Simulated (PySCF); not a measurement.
**CS2: core binding energies at several levels of theory**

How much do the core binding energies of CS2 (`S=C=S`) depend on the level of theory, and what does each level cost?

Computed with PySCF 2.14.0, with density-fitted response routines of our own, on a single molecule in the gas phase. Atoms are numbered from 0 throughout.

**Measured values to compare with.**

From Zheng, Zhang, Jin, Southworth, Cheng, Phys. Chem. Chem. Phys. 2022, 24, 13587, for the gas: S1s binding energy of S0 2478.1 eV.

From Theoretical prediction of core-level binding energies: analysis of unexpected errors, J. Phys. Chem. A 2024 (PMC10860126), for the gas: C1s binding energy of C1 293.1 eV.

How close the calculation comes is told below.

### Step 1. Starting geometry

3 atoms, charge 0, multiplicity 1; geometry from: GFN2-xTB. The atoms were then displaced at random by about 0.01 Å, so the start is not that level's minimum.

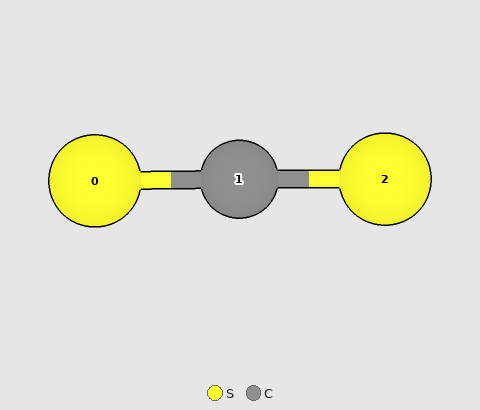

The starting geometry (sulfur yellow, carbon grey), atoms numbered.

### Step 2. Geometry optimisation at PBE0-D3(BJ)/def2-SVP

Job settings and geometry (Å):

```
{"job": {"xc": "PBE0", "basis": "def2-SVP", "d3": "d3bj", "grid": 1, "shake": 0.01, "kind": "geom"}, "charge": 0, "multiplicity": 1}
S     -1.487320     0.387790    -0.002050
C     -0.001850     0.065240    -0.006310
S      1.495180    -0.276070    -0.010820
```

Launch:

```
$ OMP_NUM_THREADS=1 python probes_run.py task.json out
```

The driver reads the jobs from task.json and runs them one after another.

The log of the run:

```text
step   0  E = -833.88852779  max force = 0.041670
step   1  E = -833.89041117  max force = 0.003185
step   2  E = -833.89042104  max force = 0.000677
step   3  E = -833.89042144  max force = 0.000048
optimisation converged
```

Run time: 1.9 s. Hardware: 1 thread of Intel Xeon 6975P-C, shared host; peak memory 0.27 GiB.

Step by step:

| step | energy from step 0 (eV) | largest force component (eV/Å) |
| --- | --- | --- |
| 0 | 0.0000 | 2.1428 |
| 1 | -0.0512 | 0.1638 |
| 2 | -0.0515 | 0.0348 |
| 3 | -0.0515 | 0.0025 |

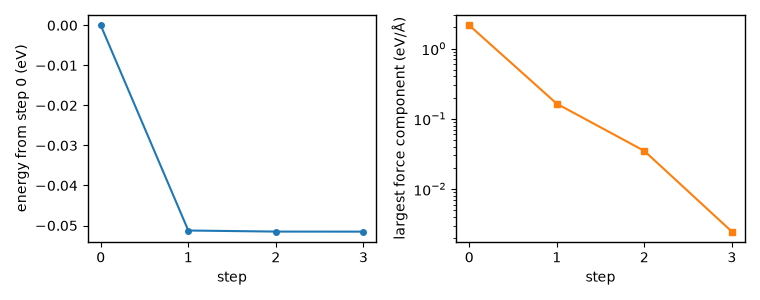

Energy and force, step by step.

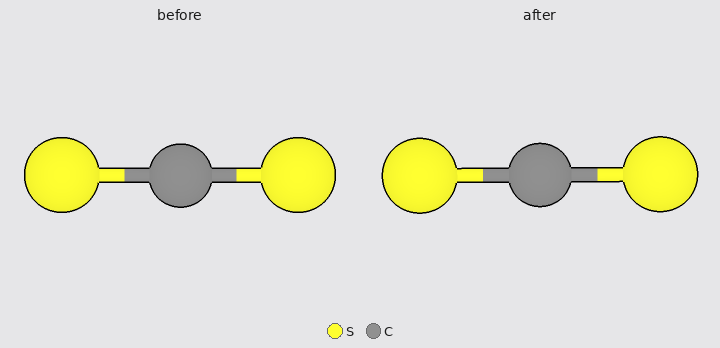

The geometry before (left) and after (right).

Close pairs (by a distance rule), those that changed most:

| bond | before (Å) | after (Å) | change (Å) |
| --- | --- | --- | --- |
| S0–C1 | 1.520 | 1.556 | +0.036 |
| C1–S2 | 1.535 | 1.556 | +0.020 |

The next job starts from the end point, and lists it.

| at the end point | value |
| --- | --- |
| point group (found at 0.08 Å tolerance) | Dinfh |
| rotational constants (GHz, main isotopes) | 3.265, 3.265 |
| dipole moment (D) | 0.00 |

### Step 3. Core-electron binding energies: SCAN, X2C

Job settings and geometry (Å):

```
{"job": {"kind": "xps"}, "charge": 0, "multiplicity": 1}
S     -1.441070     0.389731     0.004031
C      0.079784     0.061600    -0.006624
S      1.600507    -0.266789    -0.017275
```

With the program's defaults for keys left out, this is: delta-SCF UKS SCAN, pcX-2 on the ionised atom, pcseg-1 elsewhere, spin-free X2C.

The log of the run:

```text
ground state, core basis on atom 0 (S), 92 functions
  cycle   1  E = -836.59586874  |g| = 1.58e-01
  cycle   2  E = -836.59023547  |g| = 1.73e-01
  cycle   3  E = -836.58873295  |g| = 1.76e-01
  cycle   4  E = -836.60051086  |g| = 2.87e-02
  cycle   5  E = -836.60057299  |g| = 2.26e-02
  cycle   6  E = -836.60070941  |g| = 3.12e-03
  cycle   7  E = -836.60071479  |g| = 2.52e-04
  E(ground) = -836.61489598 Eh
hole in S 1s of atom 0
  cycle   1  E = -744.32395659  |g| = 5.08e+00
  cycle   2  E = -743.51121178  |g| = 2.53e+00
  cycle   3  E = -740.51746998  |g| = 2.64e+00
  cycle   4  E = -745.21585380  |g| = 7.26e-01
  cycle   5  E = -744.75756494  |g| = 1.20e+00
  cycle   6  E = -745.53807818  |g| = 8.21e-02
  cycle   7  E = -745.54182214  |g| = 1.29e-02
  cycle   8  E = -745.54189552  |g| = 3.46e-03
  cycle   9  E = -745.54190014  |g| = 9.57e-04
  cycle  10  E = -745.54190310  |g| = 4.23e-04
  E(ion) = -745.54969031 Eh   <S^2> = 0.7517   hole on atom = 1.000   binding energy = 2478.010 eV
hole in S 2p of atom 0
  cycle   1  E = -829.87835099  |g| = 1.52e+00
  cycle   2  E = -828.76963825  |g| = 1.73e+00
  cycle   3  E = -829.56165164  |g| = 9.48e-01
  cycle   4  E = -830.28227629  |g| = 2.44e-01
  cycle   5  E = -830.31333421  |g| = 1.13e-01
  cycle   6  E = -830.31721136  |g| = 7.42e-02
  cycle   7  E = -830.32006181  |g| = 1.42e-02
  cycle   8  E = -830.32018763  |g| = 3.03e-03
  cycle   9  E = -830.32019422  |g| = 7.48e-04
  cycle  10  E = -830.32019561  |g| = 3.82e-04
  E(ion) = -830.34247532 Eh   <S^2> = 0.7534   hole on atom = 1.001   binding energy = 170.681 eV
  2p3/2 = 170.179 eV   2p1/2 = 171.409 eV
ground state, core basis on atom 1 (C), 81 functions
  cycle   1  E = -836.45546710  |g| = 7.12e-02
  cycle   2  E = -836.44962422  |g| = 1.40e-01
  cycle   3  E = -836.45517215  |g| = 4.87e-02
  cycle   4  E = -836.45565496  |g| = 3.58e-02
  cycle   5  E = -836.45606548  |g| = 2.86e-03
  cycle   6  E = -836.45606399  |g| = 4.09e-04
  E(ground) = -836.48435702 Eh
hole in C 1s of atom 1
  cycle   1  E = -825.07881967  |g| = 1.52e+00
  cycle   2  E = -823.48058709  |g| = 2.32e+00
  cycle   3  E = -825.48102225  |g| = 6.33e-01
  cycle   4  E = -825.62094012  |g| = 3.25e-01
  cycle   5  E = -825.65683778  |g| = 1.39e-01
  cycle   6  E = -825.66136025  |g| = 1.13e-01
  cycle   7  E = -825.67049885  |g| = 7.25e-03
  cycle   8  E = -825.67055587  |g| = 2.45e-03
  cycle   9  E = -825.67056820  |g| = 1.13e-03
  cycle  10  E = -825.67057020  |g| = 3.69e-04
  E(ion) = -825.70119798 Eh   <S^2> = 0.8024   hole on atom = 1.000   binding energy = 293.425 eV
```

Wall time 2.2 s (1 thread of Intel Xeon 6975P-C, shared host); peak memory 0.29 GiB.

Binding energies by hole, beside the orbital energy of the ground state; the difference holds orbital relaxation and, for a density functional, its self-interaction error:

| hole | stands for | environment | ΔSCF (eV; 2p as the shell's mean) | −ε (eV) | ⟨S²⟩ | measured (eV) |
| --- | --- | --- | --- | --- | --- | --- |
| S1s on S0 | S0, S2 | thione sulfur | 2478.01 | 2416.0 | 0.752 | 2478.10 |
| S2p on S0 | S0, S2 | thione sulfur | 170.59 | 159.1 | 0.753 | – |
| C1s on C1 | C1 | central carbon of a heterocumulene | 293.42 | 277.2 | 0.802 | 293.10 |

Measured: gas; Zheng, Zhang, Jin, Southworth, Cheng, Phys. Chem. Chem. Phys. 2022, 24, 13587; gas; Theoretical prediction of core-level binding energies: analysis of unexpected errors, J. Phys. Chem. A 2024 (PMC10860126).

Each hole run stands for the others of its class of like atoms.

With the spin-orbit splitting: S0 2p3/2 170.18, 2p1/2 171.41 eV. The table gives each 2p level as the mean over the whole 2p shell (two parts 2p3/2, one part 2p1/2), which differs a little from the single hole in the log.

### Step 4. X-ray photoelectron lines: r2SCAN, X2C

Job settings and geometry (Å):

```
{"job": {"kind": "xps", "xc": "r2SCAN"}, "charge": 0, "multiplicity": 1}
S     -1.441070     0.389731     0.004031
C      0.079784     0.061600    -0.006624
S      1.600507    -0.266789    -0.017275
```

Method: delta-SCF UKS r2SCAN, pcX-2 on the ionised atom, pcseg-1 elsewhere, spin-free X2C.

The log of the run:

```text
ground state, core basis on atom 0 (S), 92 functions
  cycle   1  E = -836.48597539  |g| = 1.67e-01
  cycle   2  E = -836.48534339  |g| = 1.53e-01
  cycle   3  E = -836.48745275  |g| = 1.13e-01
  cycle   4  E = -836.49075261  |g| = 2.95e-02
  cycle   5  E = -836.49076734  |g| = 2.66e-02
  cycle   6  E = -836.49104847  |g| = 1.52e-03
  cycle   7  E = -836.49104828  |g| = 2.43e-04
  E(ground) = -836.49212327 Eh
hole in S 1s of atom 0
  cycle   1  E = -744.24573170  |g| = 5.09e+00
  cycle   2  E = -743.39243619  |g| = 2.54e+00
  cycle   3  E = -740.37141917  |g| = 2.66e+00
  cycle   4  E = -745.12124783  |g| = 7.16e-01
  cycle   5  E = -744.62331206  |g| = 1.22e+00
  cycle   6  E = -745.43706948  |g| = 8.85e-02
  cycle   7  E = -745.44116810  |g| = 1.79e-02
  cycle   8  E = -745.44135376  |g| = 5.23e-03
  cycle   9  E = -745.44136454  |g| = 2.31e-03
  cycle  10  E = -745.44136910  |g| = 4.66e-04
  E(ion) = -745.44345750 Eh   <S^2> = 0.7529   hole on atom = 1.000   binding energy = 2477.560 eV
hole in S 2p of atom 0
  cycle   1  E = -829.78880574  |g| = 1.52e+00
  cycle   2  E = -828.65583895  |g| = 1.73e+00
  cycle   3  E = -829.48104322  |g| = 9.25e-01
  cycle   4  E = -830.16977444  |g| = 2.71e-01
  cycle   5  E = -830.20897213  |g| = 1.30e-01
  cycle   6  E = -830.21624175  |g| = 6.35e-02
  cycle   7  E = -830.21811671  |g| = 1.77e-02
  cycle   8  E = -830.21833109  |g| = 3.40e-03
  cycle   9  E = -830.21833852  |g| = 2.72e-04
  E(ion) = -830.21930051 Eh   <S^2> = 0.7518   hole on atom = 1.001   binding energy = 170.692 eV
  2p3/2 = 170.219 eV   2p1/2 = 171.444 eV
ground state, core basis on atom 1 (C), 81 functions
  cycle   1  E = -836.35763353  |g| = 6.62e-02
  cycle   2  E = -836.35633566  |g| = 7.54e-02
  cycle   3  E = -836.35706181  |g| = 5.47e-02
  cycle   4  E = -836.35785841  |g| = 5.85e-03
  cycle   5  E = -836.35786408  |g| = 5.13e-03
  cycle   6  E = -836.35787185  |g| = 1.14e-04
  E(ground) = -836.36020910 Eh
hole in C 1s of atom 1
  cycle   1  E = -824.99256468  |g| = 1.52e+00
  cycle   2  E = -823.39924474  |g| = 2.32e+00
  cycle   3  E = -825.39390128  |g| = 6.14e-01
  cycle   4  E = -825.52812576  |g| = 3.12e-01
  cycle   5  E = -825.57560863  |g| = 2.31e-02
  cycle   6  E = -825.56907826  |g| = 9.62e-02
  cycle   7  E = -825.57598735  |g| = 4.78e-03
  cycle   8  E = -825.57602049  |g| = 1.35e-03
  cycle   9  E = -825.57602291  |g| = 6.33e-04
  cycle  10  E = -825.57602227  |g| = 1.01e-04
  E(ion) = -825.57854226 Eh   <S^2> = 0.7917   hole on atom = 1.000   binding energy = 293.384 eV
```

Wall time 2.1 s (1 thread of Intel Xeon 6975P-C, shared host); peak memory 0.29 GiB.

The holes in one table. −ε is the ground-state orbital energy:

| hole | stands for | environment | ΔSCF (eV; 2p as the shell's mean) | −ε (eV) | ⟨S²⟩ | measured (eV) |
| --- | --- | --- | --- | --- | --- | --- |
| S1s on S0 | S0, S2 | thione sulfur | 2477.56 | 2417.4 | 0.753 | 2478.10 |
| S2p on S0 | S0, S2 | thione sulfur | 170.63 | 158.5 | 0.752 | – |
| C1s on C1 | C1 | central carbon of a heterocumulene | 293.38 | 276.7 | 0.792 | 293.10 |

Measured: gas; Zheng, Zhang, Jin, Southworth, Cheng, Phys. Chem. Chem. Phys. 2022, 24, 13587; gas; Theoretical prediction of core-level binding energies: analysis of unexpected errors, J. Phys. Chem. A 2024 (PMC10860126).

Each hole run stands for the others of its class of like atoms.

With the spin-orbit splitting: S0 2p3/2 170.22, 2p1/2 171.44 eV. The table gives each 2p level as the mean over the whole 2p shell (two parts 2p3/2, one part 2p1/2), which differs a little from the single hole in the log.

### Step 5. Core holes by ΔSCF: B3LYP, X2C

Job settings and geometry (Å):

```
{"job": {"kind": "xps", "xc": "B3LYP"}, "charge": 0, "multiplicity": 1}
S     -1.441070     0.389731     0.004031
C      0.079784     0.061600    -0.006624
S      1.600507    -0.266789    -0.017275
```

With the program's defaults for keys left out, this is: delta-SCF UKS B3LYP, pcX-2 on the ionised atom, pcseg-1 elsewhere, spin-free X2C.

The log of the run:

```text
ground state, core basis on atom 0 (S), 92 functions
  cycle   1  E = -836.59529371  |g| = 1.98e-01
  cycle   2  E = -836.56503819  |g| = 4.04e-01
  cycle   3  E = -836.60509702  |g| = 4.40e-02
  cycle   4  E = -836.60556846  |g| = 1.39e-02
  cycle   5  E = -836.60554499  |g| = 1.58e-02
  cycle   6  E = -836.60563705  |g| = 6.62e-04
  cycle   7  E = -836.60563713  |g| = 8.92e-05
  E(ground) = -836.60560683 Eh
hole in S 1s of atom 0
  cycle   1  E = -744.41203153  |g| = 5.14e+00
  cycle   2  E = -744.03587595  |g| = 2.41e+00
  cycle   3  E = -742.76223474  |g| = 1.99e+00
  cycle   4  E = -745.51133265  |g| = 4.31e-01
  cycle   5  E = -745.37449632  |g| = 6.96e-01
  cycle   6  E = -745.61162422  |g| = 9.93e-02
  cycle   7  E = -745.61849292  |g| = 1.35e-02
  cycle   8  E = -745.61856037  |g| = 3.87e-03
  cycle   9  E = -745.61856921  |g| = 5.13e-04
  cycle  10  E = -745.61857024  |g| = 1.73e-04
  E(ion) = -745.61855294 Eh   <S^2> = 0.7521   hole on atom = 1.000   binding energy = 2475.884 eV
hole in S 2p of atom 0
  cycle   1  E = -829.91318862  |g| = 1.52e+00
  cycle   2  E = -829.19597227  |g| = 1.57e+00
  cycle   3  E = -829.84894684  |g| = 7.87e-01
  cycle   4  E = -830.31085171  |g| = 2.30e-01
  cycle   5  E = -830.33356620  |g| = 1.35e-01
  cycle   6  E = -830.34326191  |g| = 2.31e-02
  cycle   7  E = -830.34350061  |g| = 6.95e-03
  cycle   8  E = -830.34352977  |g| = 7.68e-04
  cycle   9  E = -830.34353033  |g| = 2.45e-04
  E(ion) = -830.34350829 Eh   <S^2> = 0.7519   hole on atom = 1.001   binding energy = 170.400 eV
  2p3/2 = 169.926 eV   2p1/2 = 171.147 eV
ground state, core basis on atom 1 (C), 81 functions
  cycle   1  E = -836.47096526  |g| = 4.43e-02
  cycle   2  E = -836.47056707  |g| = 4.25e-02
  cycle   3  E = -836.47077607  |g| = 3.23e-02
  cycle   4  E = -836.47106933  |g| = 4.49e-03
  cycle   5  E = -836.47107682  |g| = 1.99e-03
  cycle   6  E = -836.47107740  |g| = 2.80e-05
  E(ground) = -836.47094740 Eh
hole in C 1s of atom 1
  cycle   1  E = -825.09979732  |g| = 1.52e+00
  cycle   2  E = -823.67005709  |g| = 2.28e+00
  cycle   3  E = -825.57429856  |g| = 4.85e-01
  cycle   4  E = -825.65985916  |g| = 2.24e-01
  cycle   5  E = -825.68308632  |g| = 1.17e-02
  cycle   6  E = -825.68298622  |g| = 1.70e-02
  cycle   7  E = -825.68318104  |g| = 5.97e-03
  cycle   8  E = -825.68322319  |g| = 1.26e-03
  cycle   9  E = -825.68322673  |g| = 5.29e-04
  cycle  10  E = -825.68322836  |g| = 5.15e-05
  E(ion) = -825.68311493 Eh   <S^2> = 0.7778   hole on atom = 1.000   binding energy = 293.552 eV
```

Run time: 3 s. Hardware: 1 thread of Intel Xeon 6975P-C, shared host; peak memory 0.32 GiB.

Binding energies by hole, beside the orbital energy of the ground state; the difference holds orbital relaxation and, for a density functional, its self-interaction error:

| hole | stands for | environment | ΔSCF (eV; 2p as the shell's mean) | −ε (eV) | ⟨S²⟩ | measured (eV) |
| --- | --- | --- | --- | --- | --- | --- |
| S1s on S0 | S0, S2 | thione sulfur | 2475.88 | 2426.1 | 0.752 | 2478.10 |
| S2p on S0 | S0, S2 | thione sulfur | 170.33 | 161.3 | 0.752 | – |
| C1s on C1 | C1 | central carbon of a heterocumulene | 293.55 | 280.5 | 0.778 | 293.10 |

Measured: gas; Zheng, Zhang, Jin, Southworth, Cheng, Phys. Chem. Chem. Phys. 2022, 24, 13587; gas; Theoretical prediction of core-level binding energies: analysis of unexpected errors, J. Phys. Chem. A 2024 (PMC10860126).

Each hole run stands for the others of its class of like atoms.

With the spin-orbit splitting: S0 2p3/2 169.93, 2p1/2 171.15 eV. The table gives each 2p level as the mean over the whole 2p shell (two parts 2p3/2, one part 2p1/2), which differs a little from the single hole in the log.

### Step 6. Core holes by ΔSCF: PBE0, X2C

Job settings and geometry (Å):

```
{"job": {"kind": "xps", "xc": "PBE0"}, "charge": 0, "multiplicity": 1}
S     -1.441070     0.389731     0.004031
C      0.079784     0.061600    -0.006624
S      1.600507    -0.266789    -0.017275
```

Method: delta-SCF UKS PBE0, pcX-2 on the ionised atom, pcseg-1 elsewhere, spin-free X2C.

The log of the run:

```text
ground state, core basis on atom 0 (S), 92 functions
  cycle   1  E = -836.22641931  |g| = 2.26e-01
  cycle   2  E = -836.18848245  |g| = 4.54e-01
  cycle   3  E = -836.23971006  |g| = 3.14e-02
  cycle   4  E = -836.23991399  |g| = 1.26e-02
  cycle   5  E = -836.23991309  |g| = 1.21e-02
  cycle   6  E = -836.23996637  |g| = 6.31e-04
  cycle   7  E = -836.23996621  |g| = 7.73e-05
  E(ground) = -836.23984774 Eh
hole in S 1s of atom 0
  cycle   1  E = -744.06939138  |g| = 5.13e+00
  cycle   2  E = -743.91660341  |g| = 2.26e+00
  cycle   3  E = -742.97566991  |g| = 1.79e+00
  cycle   4  E = -745.19285501  |g| = 3.69e-01
  cycle   5  E = -745.16082091  |g| = 4.80e-01
  cycle   6  E = -745.26955497  |g| = 1.05e-01
  cycle   7  E = -745.27667433  |g| = 1.13e-02
  cycle   8  E = -745.27671335  |g| = 3.87e-03
  cycle   9  E = -745.27672398  |g| = 4.73e-04
  E(ion) = -745.27662126 Eh   <S^2> = 0.7521   hole on atom = 1.000   binding energy = 2475.235 eV
hole in S 2p of atom 0
  cycle   1  E = -829.55434509  |g| = 1.51e+00
  cycle   2  E = -829.00407913  |g| = 1.45e+00
  cycle   3  E = -829.56233275  |g| = 7.33e-01
  cycle   4  E = -829.96093356  |g| = 1.98e-01
  cycle   5  E = -829.97744502  |g| = 1.18e-01
  cycle   6  E = -829.98488124  |g| = 1.54e-02
  cycle   7  E = -829.98498811  |g| = 4.65e-03
  cycle   8  E = -829.98500129  |g| = 5.82e-04
  cycle   9  E = -829.98499997  |g| = 2.18e-04
  E(ion) = -829.98488461 Eh   <S^2> = 0.7522   hole on atom = 1.001   binding energy = 170.206 eV
  2p3/2 = 169.734 eV   2p1/2 = 170.952 eV
ground state, core basis on atom 1 (C), 81 functions
  cycle   1  E = -836.10599680  |g| = 6.05e-02
  cycle   2  E = -836.10567453  |g| = 4.14e-02
  cycle   3  E = -836.10564711  |g| = 4.26e-02
  cycle   4  E = -836.10612376  |g| = 1.95e-03
  cycle   5  E = -836.10612609  |g| = 1.29e-03
  cycle   6  E = -836.10612814  |g| = 3.12e-05
  E(ground) = -836.10579706 Eh
hole in C 1s of atom 1
  cycle   1  E = -824.74850760  |g| = 1.52e+00
  cycle   2  E = -823.50867892  |g| = 2.17e+00
  cycle   3  E = -825.22724295  |g| = 4.72e-01
  cycle   4  E = -825.31401437  |g| = 1.93e-01
  cycle   5  E = -825.33145663  |g| = 1.15e-02
  cycle   6  E = -825.33143701  |g| = 1.49e-02
  cycle   7  E = -825.33158212  |g| = 6.30e-03
  cycle   8  E = -825.33164261  |g| = 1.72e-03
  cycle   9  E = -825.33165090  |g| = 3.28e-04
  E(ion) = -825.33136687 Eh   <S^2> = 0.7890   hole on atom = 1.000   binding energy = 293.187 eV
```

Wall time 2.8 s (1 thread of Intel Xeon 6975P-C, shared host); peak memory 0.32 GiB.

The holes in one table. −ε is the ground-state orbital energy:

| hole | stands for | environment | ΔSCF (eV; 2p as the shell's mean) | −ε (eV) | ⟨S²⟩ | measured (eV) |
| --- | --- | --- | --- | --- | --- | --- |
| S1s on S0 | S0, S2 | thione sulfur | 2475.24 | 2430.8 | 0.752 | 2478.10 |
| S2p on S0 | S0, S2 | thione sulfur | 170.14 | 162.5 | 0.752 | – |
| C1s on C1 | C1 | central carbon of a heterocumulene | 293.19 | 282.1 | 0.789 | 293.10 |

Measured: gas; Zheng, Zhang, Jin, Southworth, Cheng, Phys. Chem. Chem. Phys. 2022, 24, 13587; gas; Theoretical prediction of core-level binding energies: analysis of unexpected errors, J. Phys. Chem. A 2024 (PMC10860126).

Each hole run stands for the others of its class of like atoms.

With the spin-orbit splitting: S0 2p3/2 169.73, 2p1/2 170.95 eV. The table gives each 2p level as the mean over the whole 2p shell (two parts 2p3/2, one part 2p1/2), which differs a little from the single hole in the log.

### Step 7. Core holes by ΔSCF: PBE, X2C

Job settings and geometry (Å):

```
{"job": {"kind": "xps", "xc": "PBE"}, "charge": 0, "multiplicity": 1}
S     -1.441070     0.389731     0.004031
C      0.079784     0.061600    -0.006624
S      1.600507    -0.266789    -0.017275
```

Level: delta-SCF UKS PBE, pcX-2 on the ionised atom, pcseg-1 elsewhere, spin-free X2C.

The log of the run:

```text
ground state, core basis on atom 0 (S), 92 functions
  cycle   1  E = -836.19036785  |g| = 1.60e-01
  cycle   2  E = -836.19141032  |g| = 1.52e-01
  cycle   3  E = -836.19531698  |g| = 8.05e-02
  cycle   4  E = -836.19645225  |g| = 4.67e-02
  cycle   5  E = -836.19705986  |g| = 2.29e-02
  cycle   6  E = -836.19724918  |g| = 2.90e-03
  cycle   7  E = -836.19724922  |g| = 3.81e-04
  E(ground) = -836.19710934 Eh
hole in S 1s of atom 0
  cycle   1  E = -744.07034306  |g| = 5.17e+00
  cycle   2  E = -742.74912196  |g| = 2.84e+00
  cycle   3  E = -737.48739655  |g| = 3.26e+00
  cycle   4  E = -744.81102338  |g| = 8.40e-01
  cycle   5  E = -743.99125021  |g| = 1.52e+00
  cycle   6  E = -745.26480339  |g| = 1.82e-01
  cycle   7  E = -745.28306279  |g| = 4.30e-02
  cycle   8  E = -745.28326951  |g| = 3.42e-02
  cycle   9  E = -745.28392132  |g| = 1.47e-02
  cycle  10  E = -745.28404358  |g| = 2.13e-03
  cycle  11  E = -745.28404473  |g| = 2.87e-04
  E(ion) = -745.28392429 Eh   <S^2> = 0.7516   hole on atom = 1.000   binding energy = 2473.874 eV
hole in S 2p of atom 0
  cycle   1  E = -829.52556408  |g| = 1.53e+00
  cycle   2  E = -828.05497431  |g| = 1.93e+00
  cycle   3  E = -829.12665197  |g| = 9.82e-01
  cycle   4  E = -829.87810971  |g| = 3.48e-01
  cycle   5  E = -829.94034738  |g| = 1.70e-01
  cycle   6  E = -829.95147224  |g| = 9.78e-02
  cycle   7  E = -829.95572704  |g| = 3.01e-02
  cycle   8  E = -829.95634248  |g| = 6.07e-03
  cycle   9  E = -829.95636686  |g| = 4.26e-04
  cycle  10  E = -829.95636678  |g| = 1.27e-04
  E(ion) = -829.95623081 Eh   <S^2> = 0.7513   hole on atom = 1.001   binding energy = 169.823 eV
  2p3/2 = 169.338 eV   2p1/2 = 170.568 eV
ground state, core basis on atom 1 (C), 81 functions
  cycle   1  E = -836.06116529  |g| = 7.42e-02
  cycle   2  E = -836.06009604  |g| = 6.56e-02
  cycle   3  E = -836.05906746  |g| = 8.79e-02
  cycle   4  E = -836.06117482  |g| = 1.98e-02
  cycle   5  E = -836.06130633  |g| = 5.52e-03
  cycle   6  E = -836.06132085  |g| = 2.35e-04
  E(ground) = -836.06093010 Eh
hole in C 1s of atom 1
  cycle   1  E = -824.73307201  |g| = 1.53e+00
  cycle   2  E = -822.77922246  |g| = 2.53e+00
  cycle   3  E = -825.12870893  |g| = 6.30e-01
  cycle   4  E = -825.24616985  |g| = 3.81e-01
  cycle   5  E = -825.30228359  |g| = 1.39e-01
  cycle   6  E = -825.31307677  |g| = 6.90e-02
  cycle   7  E = -825.31653088  |g| = 5.45e-03
  cycle   8  E = -825.31654597  |g| = 1.66e-03
  cycle   9  E = -825.31654827  |g| = 3.76e-04
  E(ion) = -825.31621017 Eh   <S^2> = 0.7759   hole on atom = 1.000   binding energy = 292.379 eV
```

It took 1.6 s on 1 thread of Intel Xeon 6975P-C, shared host; peak memory 0.32 GiB.

Binding energies by hole, beside the orbital energy of the ground state; the difference holds orbital relaxation and, for a density functional, its self-interaction error:

| hole | stands for | environment | ΔSCF (eV; 2p as the shell's mean) | −ε (eV) | ⟨S²⟩ | measured (eV) |
| --- | --- | --- | --- | --- | --- | --- |
| S1s on S0 | S0, S2 | thione sulfur | 2473.87 | 2403.9 | 0.752 | 2478.10 |
| S2p on S0 | S0, S2 | thione sulfur | 169.75 | 155.7 | 0.751 | – |
| C1s on C1 | C1 | central carbon of a heterocumulene | 292.38 | 272.4 | 0.776 | 293.10 |

Measured: gas; Zheng, Zhang, Jin, Southworth, Cheng, Phys. Chem. Chem. Phys. 2022, 24, 13587; gas; Theoretical prediction of core-level binding energies: analysis of unexpected errors, J. Phys. Chem. A 2024 (PMC10860126).

Each hole run stands for the others of its class of like atoms.

With the spin-orbit splitting: S0 2p3/2 169.34, 2p1/2 170.57 eV. The table gives each 2p level as the mean over the whole 2p shell (two parts 2p3/2, one part 2p1/2), which differs a little from the single hole in the log.

(Part 1 of 3 ends here.)
